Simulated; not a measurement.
# NaF (Fm-3m): H_i (bond centre, by F), q = 0

Wanted: the geometry of H_i (bond centre, by F) at charge 0 in NaF (Fm-3m), and the states that it brings. We take a cell of 54 host atoms with 1 H put in.

Calculated with an electronic-structure code; plane-wave PAW DFT, PBEsol, HSE06 and PBE0 form with 0.526 exact exchange; relaxation and single points of a defect supercell.

### 1. The starting structure

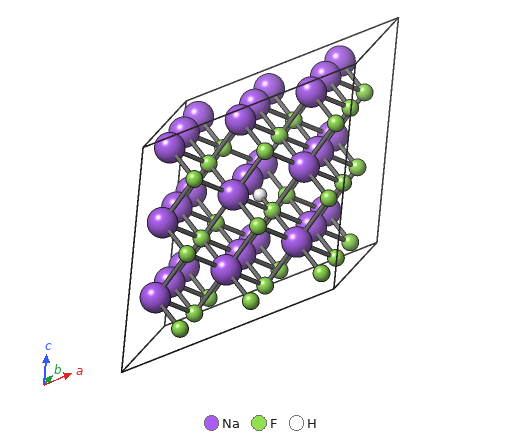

The cell as given, slightly off an axis (sodium purple, fluorine green, hydrogen white).

The cell holds 55 atoms: 27 Na, 27 F and 1 H. Cell: a = 9.816 Å, b = 9.816 Å, c = 9.816 Å, α = 60.0°, β = 60.0°, γ = 60.0°. It derives from NaF (space group Fm-3m). Nearest the centre at fractional (0.417, 0.583, 0.583): H55 at 0.00 Å, F28 at 1.16 Å, Na35 at 1.16 Å, F34 at 2.59 Å, F30 at 2.59 Å, F12 at 2.59 Å, F16 at 2.59 Å, Na29 at 2.59 Å.

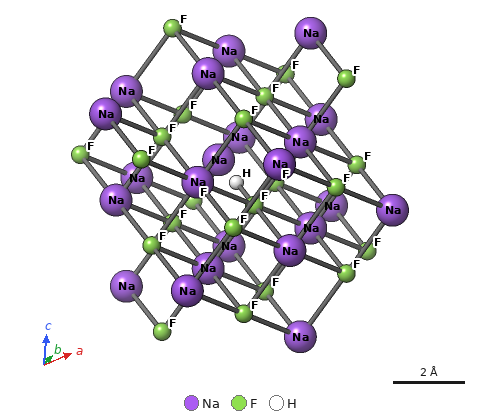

The atoms within 5 Å of the centre.

Structure file:

```xyz
55
Lattice="0.0000 6.9412 6.9412 6.9412 0.0000 6.9412 6.9412 6.9412 0.0000" Properties=species:S:1:pos:R:3 pbc="T T T"
Na    0.0000    0.0000    0.0000
F     2.3138    2.3138    2.3138
Na    2.3137    2.3137    0.0000
F     4.6275    4.6275    2.3138
Na    4.6275    4.6275    0.0000
F     6.9412    6.9412    2.3138
Na    2.3137    0.0000    2.3137
F     4.6275    2.3138    4.6275
Na    4.6274    2.3137    2.3137
F     6.9412    4.6275    4.6275
Na    6.9412    4.6275    2.3137
F     9.2550    6.9412    4.6275
Na    4.6275    0.0000    4.6275
F     6.9412    2.3138    6.9412
Na    6.9412    2.3137    4.6275
F     9.2550    4.6275    6.9412
Na    9.2550    4.6275    4.6275
F    11.5687    6.9412    6.9412
Na    0.0000    2.3137    2.3137
F     2.3138    4.6275    4.6275
Na    2.3137    4.6274    2.3137
F     4.6275    6.9412    4.6275
Na    4.6275    6.9412    2.3137
F     6.9412    9.2550    4.6275
Na    2.3137    2.3137    4.6274
F     4.6275    4.6275    6.9412
Na    4.6274    4.6274    4.6274
F     6.9412    6.9412    6.9412
Na    6.9412    6.9412    4.6274
F     9.2550    9.2550    6.9412
Na    4.6275    2.3137    6.9412
F     6.9412    4.6275    9.2550
Na    6.9412    4.6274    6.9412
F     9.2550    6.9412    9.2550
Na    9.2550    6.9412    6.9412
F    11.5687    9.2550    9.2550
Na    0.0000    4.6275    4.6275
F     2.3138    6.9412    6.9412
Na    2.3137    6.9412    4.6275
F     4.6275    9.2550    6.9412
Na    4.6275    9.2550    4.6275
F     6.9412   11.5687    6.9412
Na    2.3137    4.6275    6.9412
F     4.6275    6.9412    9.2550
Na    4.6274    6.9412    6.9412
F     6.9412    9.2550    9.2550
Na    6.9412    9.2550    6.9412
F     9.2550   11.5687    9.2550
Na    4.6275    4.6275    9.2550
F     6.9412    6.9412   11.5687
Na    6.9412    6.9412    9.2550
F     9.2550    9.2550   11.5687
Na    9.2550    9.2550    9.2550
F    11.5687   11.5687   11.5687
H     8.0981    6.9412    6.9412
```

The host's dielectric constants go in as inputs: 1.90 for the electrons alone, 5.29 with the ions, computed on the host (DFPT, PBEsol).

The cell's shortest repeat is 9.8 Å.

The total moment is held at 1 μB.

### 2. Relaxation, PBEsol

Random displacements of about 0.05 Å break the site symmetry at the start, so that the relaxation can reach a distorted minimum if there is one. Forces are taken at one point at (¼, ¼, ¼). The electron count is odd, so at least one spin is unpaired; this run locks the moment at 1 μB.

q0_M1.relax/input.yaml

```yaml
crystal:
  lattice:
    - [0.0, 2.31374787, 2.31374787]
    - [2.31374787, 0.0, 2.31374787]
    - [2.31374787, 2.31374787, 0.0]
  atoms:
    - { symbol: Na, position: [0.0, 0.0, 0.0] }
    - { symbol: F, position: [0.5, 0.5, 0.5] }
  supercell: [3, 3, 3]
  defects:
    - { interstitial: { symbol: H, position: [0.416667, 0.583333, 0.583333] } }
basis:
  ecutwfc: 420
  xc_grid: 2
hamiltonian:
  xc: pbesol
kpoints:
  mp_grid: { grid: [1, 1, 1], shift: [0.25, 0.25, 0.25] }
magnetization:
  spin_polarized: true
  initial_magnetization: 1
  spin_locking: { lock_magnetization: hard }
scf:
  occupations: { method: fixed }
  max_iter: 100
output:
  forces: true
  charged_corrections:
    epsilon: 1.9
    static_epsilon: 5.29
    defect_position: [0.416667, 0.583333, 0.583333]
relax:
  f_tol: 0.02
  max_steps: 60
  random_displacement: { amplitude: 0.05, seed: 9228 }
checkpoint:
  write: "../q0_M1.relax.run"
  compress: false
  write_wavefunctions: true
  write_every: 100000
```

Run with:

```
$ dft run input.yaml --threads 32 --pin off --max-ram 84787MiB --backend cuda --events-out ev --progress --plain --runs-dir out --max-vram 78GiB
```

Numbers of over 12 decimals in the logs are rounded to 6 here.

The program printed:

```text
[... repeated set-up lines and file paths are left out, and long positions are rounded to six places ...]
Engine: dft, aarch64-unknown-linux-gnu
Pseudopotentials: kind: paw
Pseudopotential: Na, paw, valence charge 9, recommended cutoff 420 eV (normal), Na.paw
Pseudopotential: F, paw, valence charge 7, recommended cutoff 420 eV (normal), F.paw
Pseudopotential: H, paw, valence charge 1, recommended cutoff 420 eV (normal), H.paw
Functional definition: PBEsol
  exchange = pbesol_x
  correlation = pbesol_c
device memory: the entry about to start is reckoned to put 5.1 GiB on a device that reports 167.6 GiB free (of which the cap on the GPU budget leaves the run 78.0 GiB)
GPU FFT provider: cuFFT
GPU libraries: cuBLAS 13.8.1, cuFFT 12.4.0, cuSOLVER 12.3.2
GPU matrix products: emulated (plane waves: as basis.precision tells), large ones in fixed point in workspaces of 1.00 GiB
Crystal: 55 atoms, lattice volume = 668.870 Å³
Basis set: ecut = 420 eV, 13107 PW (Γ), exchange–correlation on 144×144×144 points (8 copies of the dense FFT grid, shifted against one another)
Bands: 272, of which v1, the nominal top of the filled ones, is band 217 counted from 1 (216 counted from 0)
Symmetry: 1 space group operations
k-points: 1
Non-local potential: Na, projectors of the file, l = 0: 3, l = 1: 2, l = 2: 1
Non-local potential: F, projectors of the file, l = 0: 2, l = 1: 2, l = 2: 1
Non-local potential: H, projectors of the file, l = 0: 2, l = 1: 1
PAW form: soft (Blöchl's): semilocal exchange-correlation on the pseudo side does not see the compensation charge
PAW frozen core: Na, regenerated for the run's functional, and the local potential with it (the file was generated under x = pbe(κ = 0.804, μ = 0.219515), c = pbe(β = 0.066725))
PAW frozen core: F, regenerated for the run's functional, and the local potential with it (the file was generated under x = pbe(κ = 0.804, μ = 0.219515), c = pbe(β = 0.066725))
PAW one-centre angular grid: Na, 110 points (default); XC on 64 Gauss nodes
PAW one-centre angular grid: F, 110 points (default); XC on 64 Gauss nodes
PAW one-centre angular grid: H, 110 points (default); XC on 64 Gauss nodes
Initial density: superposition of atomic densities (chi_scale 0.1, normalization cell, long waves kept (reshape's long-wave potential 0.08 eV rms))
Starting moments: Σ|m| = 1 μB on 55 of 55 sites
Initial wavefunctions: pseudopotential atomic-orbital guess
GPU buffer pool allocated for 373248 grid points (all kernels)
GPU transforms: local potential and band sums: pruned to the plane-wave sphere, on 72×72×72
Functional: x = pbesol(κ = 0.804, μ = 0.123457), c = pbesol(β = 0.046)
SCF iter   1: F=—  HF=-61613.141063 eV  |Δ(HF+E_count)|=         —  Δρ=1.05e-1 (↑1.04e-1 ↓1.05e-1)  dr2=2.17e2  dr2_m=2.42e-2  M=1.000 μB ∫|m|=1.000 μB  Hψ=1530
preconditioner: auto → Resta (q_TF=auto, 2.538 Å⁻¹)  ε∞=4.1  [insulator: Δε(μ)=1.574 eV  Ē_g=10.440 eV  n_scr=168 (ndim 8)  ℏωp=18.3 eV  f_vac=0.000  ε∞_Penn≈4.1]
spin=Collinear: Resta preconditioning applied to the charge; magnetization (m = ρ↑ − ρ↓) channel mixes plain (no charge-response kernel on spin).
SCF iter   2: F=—  HF=-61556.324822 eV  |Δ(HF+E_count)|=    5.68e1  Δρ=4.29e-2 (↑4.13e-2 ↓4.29e-2)  dr2=4.22e1  dr2_m=5.21e-2  M=1.000 μB ∫|m|=1.004 μB  Hψ=972
SCF iter   3: F=—  HF=-61542.195194 eV  |Δ(HF+E_count)|=    1.41e1  Δρ=1.76e-2 (↑1.71e-2 ↓1.76e-2)  dr2=8.07e0  dr2_m=5.57e-2  M=1.000 μB ∫|m|=1.013 μB  Hψ=966
SCF iter   4: F=—  HF=-61539.163568 eV  |Δ(HF+E_count)|=    3.03e0  Δρ=4.73e-3 (↑4.63e-3 ↓4.73e-3)  dr2=5.03e-1  dr2_m=1.77e-3  M=1.000 μB ∫|m|=1.024 μB  Hψ=827
SCF iter   5: F=—  HF=-61539.147507 eV  |Δ(HF+E_count)|=   1.61e-2  Δρ=1.64e-3 (↑1.64e-3 ↓1.50e-3)  dr2=4.36e-2  dr2_m=5.29e-4  M=1.000 μB ∫|m|=1.027 μB  Hψ=963
SCF iter   6: F=—  HF=-61539.179718 eV  |Δ(HF+E_count)|=   3.22e-2  Δρ=1.08e-3 (↑1.08e-3 ↓9.94e-4)  dr2=1.77e-2  dr2_m=1.16e-4  M=1.000 μB ∫|m|=1.027 μB  Hψ=829
SCF iter   7: F=—  HF=-61539.181149 eV  |Δ(HF+E_count)|=   1.43e-3  Δρ=1.33e-4 (↑1.24e-4 ↓1.33e-4)  dr2=3.46e-4  dr2_m=2.20e-6  M=1.000 μB ∫|m|=1.028 μB  Hψ=979
SCF iter   8: F=—  HF=-61539.182806 eV  |Δ(HF+E_count)|=   1.66e-3  Δρ=7.46e-5 (↑7.46e-5 ↓6.97e-5)  dr2=9.27e-5  dr2_m=2.73e-7  M=1.000 μB ∫|m|=1.028 μB  Hψ=930
SCF iter   9: F=—  HF=-61539.182812 eV  |Δ(HF+E_count)|=   5.73e-6  Δρ=2.32e-5 (↑2.32e-5 ↓2.00e-5)  dr2=9.44e-6  dr2_m=2.31e-7  M=1.000 μB ∫|m|=1.028 μB  Hψ=1737
SCF iter  10: F=-61539.182815 eV  HF=-61539.182815 eV  |Δ(HF+E_count)|=   2.98e-6  Δρ=6.54e-6 (↑6.54e-6 ↓5.95e-6)  dr2=9.28e-7  dr2_m=4.42e-9  M=1.000 μB ∫|m|=1.028 μB  Hψ=1418
SCF 1 converged in 10 iterations: F = -61539.182815 eV  dr2 = 9.28e-7
  greatest PAW one-centre occupation: 1.014 electrons in one spin orbital (limit 2), on the Na atom at site 34 (counted from 0), in its partial waves of l = 1
relax step   1: F+E_penalty+E_count = -61539.18281475 eV  Δ(F+E_penalty+E_count) = +0.000e0 eV  max|allowed force component| = 1.191e1 eV/Å  Δτ_max = 0.0000 Å  (10 SCF iters, dr2 threshold 1.00e-5 eV, accepted)
[... the SCF cycles and remarks between the steps are left out from here to the last step ...]
relax step   2: F+E_penalty+E_count = -61540.76008612 eV  Δ(F+E_penalty+E_count) = -1.577e0 eV  max|allowed force component| = 8.104e0 eV/Å  Δτ_max = 0.1034 Å  (6 SCF iters, dr2 threshold 1.00e-4 eV, accepted)
relax step   3: F+E_penalty+E_count = -61542.45386788 eV  Δ(F+E_penalty+E_count) = -1.694e0 eV  max|allowed force component| = 2.727e0 eV/Å  Δτ_max = 0.1945 Å  (6 SCF iters, dr2 threshold 1.00e-4 eV, accepted)
relax step   4: F+E_penalty+E_count = -61543.00927212 eV  Δ(F+E_penalty+E_count) = -5.554e-1 eV  max|allowed force component| = 4.026e-1 eV/Å  Δτ_max = 0.1949 Å  (6 SCF iters, dr2 threshold 1.00e-4 eV, accepted)
relax step   5: F+E_penalty+E_count = -61543.11642952 eV  Δ(F+E_penalty+E_count) = -1.072e-1 eV  max|allowed force component| = 1.221e-1 eV/Å  Δτ_max = 0.2000 Å  (6 SCF iters, dr2 threshold 1.01e-5 eV, accepted)
relax step   6: F+E_penalty+E_count = -61543.15764858 eV  Δ(F+E_penalty+E_count) = -4.122e-2 eV  max|allowed force component| = 1.326e-1 eV/Å  Δτ_max = 0.2000 Å  (8 SCF iters, dr2 threshold 9.31e-7 eV, accepted)
relax step   7: F+E_penalty+E_count = -61543.16950815 eV  Δ(F+E_penalty+E_count) = -1.186e-2 eV  max|allowed force component| = 1.174e-1 eV/Å  Δτ_max = 0.0685 Å  (6 SCF iters, dr2 threshold 1.62e-6 eV, accepted)
relax step   8: F+E_penalty+E_count = -61543.21055295 eV  Δ(F+E_penalty+E_count) = -4.104e-2 eV  max|allowed force component| = 1.199e-1 eV/Å  Δτ_max = 0.1960 Å  (6 SCF iters, dr2 threshold 1.08e-5 eV, accepted)
relax step   9: F+E_penalty+E_count = -61543.26154560 eV  Δ(F+E_penalty+E_count) = -5.099e-2 eV  max|allowed force component| = 1.553e-1 eV/Å  Δτ_max = 0.1951 Å  (6 SCF iters, dr2 threshold 1.13e-5 eV, accepted)
relax step  10: F+E_penalty+E_count = -61543.32114998 eV  Δ(F+E_penalty+E_count) = -5.960e-2 eV  max|allowed force component| = 1.098e-1 eV/Å  Δτ_max = 0.1952 Å  (6 SCF iters, dr2 threshold 2.41e-5 eV, accepted)
relax step  11: F+E_penalty+E_count = -61543.37602306 eV  Δ(F+E_penalty+E_count) = -5.487e-2 eV  max|allowed force component| = 1.373e-1 eV/Å  Δτ_max = 0.1951 Å  (7 SCF iters, dr2 threshold 6.03e-6 eV, accepted)
relax step  12: F+E_penalty+E_count = -61543.42523445 eV  Δ(F+E_penalty+E_count) = -4.921e-2 eV  max|allowed force component| = 1.516e-1 eV/Å  Δτ_max = 0.1996 Å  (7 SCF iters, dr2 threshold 9.42e-6 eV, accepted)
relax step  13: F+E_penalty+E_count = -61543.46712363 eV  Δ(F+E_penalty+E_count) = -4.189e-2 eV  max|allowed force component| = 6.572e-2 eV/Å  Δτ_max = 0.2000 Å  (6 SCF iters, dr2 threshold 2.30e-5 eV, accepted)
relax step  14: F+E_penalty+E_count = -61543.47438919 eV  Δ(F+E_penalty+E_count) = -7.266e-3 eV  max|allowed force component| = 5.948e-3 eV/Å  Δτ_max = 0.0878 Å  (8 SCF iters, dr2 threshold 8.12e-7 eV, accepted)
iter 1 solved again at ethr=2.50e-12 eV; its pass at ethr=3.10e-3 eV (dr2=1.08e-8 eV) is discarded
SCF iter   1: F=—  HF=-61543.474389 eV  |Δ(HF+E_count)|=         —  Δρ=8.51e-7 (↑8.13e-7 ↓8.51e-7)  dr2=9.54e-9  dr2_m=1.22e-9  M=1.000 μB ∫|m|=1.035 μB  Hψ=1729
SCF iter   2: F=-61543.474389 eV  HF=-61543.474389 eV  |Δ(HF+E_count)|=  9.09e-10  Δρ=5.42e-7 (↑5.23e-7 ↓5.42e-7)  dr2=4.19e-9  dr2_m=7.29e-10  M=1.000 μB ∫|m|=1.035 μB  Hψ=985
SCF 15 converged in 2 iterations: F = -61543.474389 eV  dr2 = 4.19e-9
relax step  15: F+E_penalty+E_count = -61543.47438919 eV  Δ(F+E_penalty+E_count) = -2.576e-9 eV  max|allowed force component| = 5.944e-3 eV/Å  Δτ_max = 0.0000 Å  (2 SCF iters, accepted)
NSCF: frozen V_eff on 1 k-points
the band table was solved once a step of the walk had ended and its energy, with any forces and stress, was formed, with the checks that follow a solve (2354 applications of the Hamiltonian). They found nothing against the state; [...]
SCF converged after 2 iterations
Magnetization: 1.0000 μB (217.0000 up, 216.0000 down)
Absolute magnetization: 1.0356 μB (∫|ρ↑−ρ↓|, with the PAW one-centre terms)
Spin contamination: 0.0020 ħ² per cell (⟨S²⟩ above its minimum at these occupations)
Per-site moments (μB) at R_I (Å): [(2.2745094792695977e-5, 0.950308), (0.00016947, 0.940422), (2.737634518461751e-5, 0.950472), [... 6 left out ...]
Free energy (F): -61543.474389 eV
Harris-Foulkes:  -61543.474389 eV  (|F-HF|=2.54e-9)
Internal energy: -61543.474389 eV  (E = F + TS)
E sigma→0 (E₀):  -61543.474389 eV
Fermi energy:    3.617823 (↑ 3.617823, ↓ 0.977632) eV
--- Per-component energies (eV) ---
  E_band       = -6265.188230
  E_kinetic    = 8884.441727
  E_local      = -45569.063153  (includes V_loc(G=0)·N_el)
  E_nonlocal   = 5127.456101
  E_hartree    = 16122.067955
  E_xc         = -3197.827310
  E_vxc        = -4128.523433  (∫ρ·V_xc dr)
  E_paw        = -12069.938669  (= ΣΔE_a)
  E_vpaw       = -2823.690827  (= ΣTr[D̂ρ^β])
  E_aug_tail   = 0.052397  (compensation charges beyond the density's cutoff)
  E_ewald      = -30843.286120
  E_core_change = 2.622683  (= ΣΔE_core)
  E_smearing   = -0.000000  (= −TS)
  E_closure    = -0.000000  (closes the sum)
  Σ components = -61543.474389   (vs F -61543.474389, Δ=0.00e0)
--- Forces (eV/Å), atoms counted from 1 ---
  atom   1  Na    -0.00027876    -0.00044875     0.00045212
  atom   2  F      0.00010616     0.00011485    -0.00004903
  [... 4 atoms left out ...]
  [... 49 more lines of this table ...]
  max |Σ_I F_I| component: 1.12e-5 eV/Å
--- Band table (eV) ---
  k-point 0 ↑: bands = ["-45.8050", "-45.8027", "-45.8019", "-45.7977", "-45.7586", "-45.7544", "-45.7541", "-45.7539", "-45.7516", [... rest cut ...]
  k-point 0 ↓: bands = ["-45.7992", "-45.7970", "-45.7962", "-45.7921", "-45.7586", "-45.7544", "-45.7541", "-45.7538", "-45.7516", [... rest cut ...]
--- Relaxed structure (15 steps of the walk, 15 accepted, 0 SCFs on fresh bases) ---
  F+E_penalty+E_count = -61543.47438919 eV   max|allowed force component| = 5.944e-3 eV/Å
  atoms:
    - { symbol: Na, position: [0.000176, 0.002322, -0.002619] }
    - { symbol: F, position: [0.166320, 0.168487, 0.164678] }
    [... 4 atoms left out ...]
  [... 49 more lines of this table ...]
```

It took 9.2 s on 1 × NVIDIA GB200 with 32 threads of Arm Neoverse V2, shared host; peak memory 1.6 GiB; 41 s of CPU time.

Step by step:

```csv
step,energy less that of the first step (eV),largest force component (eV/Å)
1,0.0000,11.9113
2,-1.5773,8.1042
3,-3.2711,2.7274
4,-3.8265,0.4026
5,-3.9336,0.1221
6,-3.9748,0.1326
7,-3.9867,0.1174
8,-4.0277,0.1199
9,-4.0787,0.1553
10,-4.1383,0.1098
11,-4.1932,0.1373
12,-4.2424,0.1516
13,-4.2843,0.0657
14,-4.2916,0.0059
15,-4.2916,0.0059
```

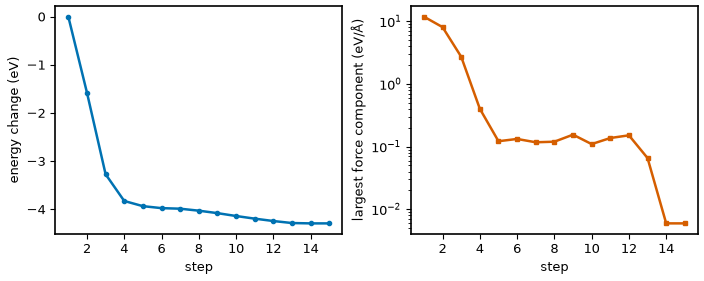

Energy and largest force along the relaxation.

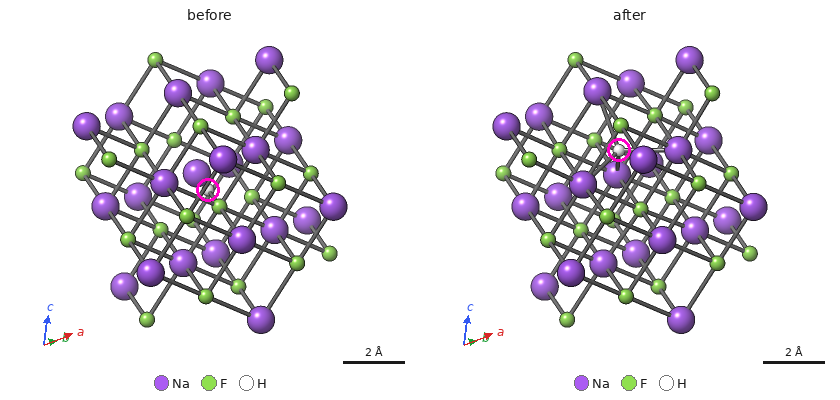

Before and after: the atoms that start within 5 Å of the centre. H55, which moves most, is ringed if it is among them.

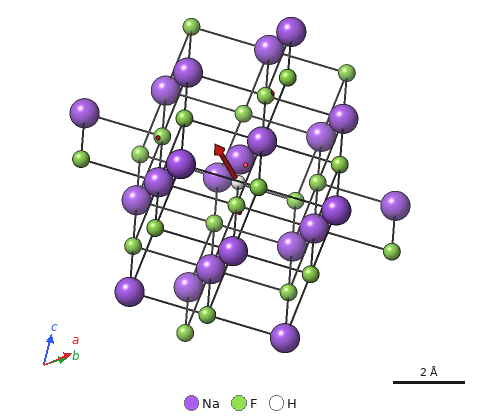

Displacements in the relaxation from the typed sites near the centre, scaled, the mean shift taken out; the longest in the cell stands for 1.60 Å.

The atoms that moved most (Å, from the sites as typed, ahead of the random displacement, the mean shift of all atoms taken out):

```csv
atom,dx,dy,dz,length
H55,-0.008,1.127,-1.129,1.596
F28,-0.055,-0.076,0.077,0.122
Na35,0.050,-0.070,0.071,0.111
F12,0.054,-0.076,-0.034,0.099
F30,0.054,0.033,0.076,0.099
Na29,-0.050,-0.071,-0.031,0.092
Na47,-0.049,0.030,0.070,0.091
F24,-0.055,0.033,-0.034,0.072
```

The largest force component ends at 0.0059 eV/Å, within the tolerance of 0.02 eV/Å. The energy fell by 4.29 eV, counted from the randomly displaced start.

Neighbours of H55 at the end:

```csv
atom,distance (Å)
Na29,2.085
Na35,2.086
Na47,2.086
F28,2.087
Na25,2.094
F12,2.102
F24,2.102
F30,2.104
```

[end of part 1 of 2]

[Logs are printed without paths, hosts, clocks, repeated set-up lines and the standing remarks that a program may print on its own settings, such as how far it seeks lower states.]

[Hosts, paths, dates, database ids (printed as entryN), source tags and the programs' standing remarks are cut or masked in the printed files.]

[A defect's name tells the site on which it was built; relaxed atoms can leave that site.]

[For some hosts the program warned that the k-mesh of the response run may be too coarse for force constants and the static dielectric constant; such warnings are not shown here.]
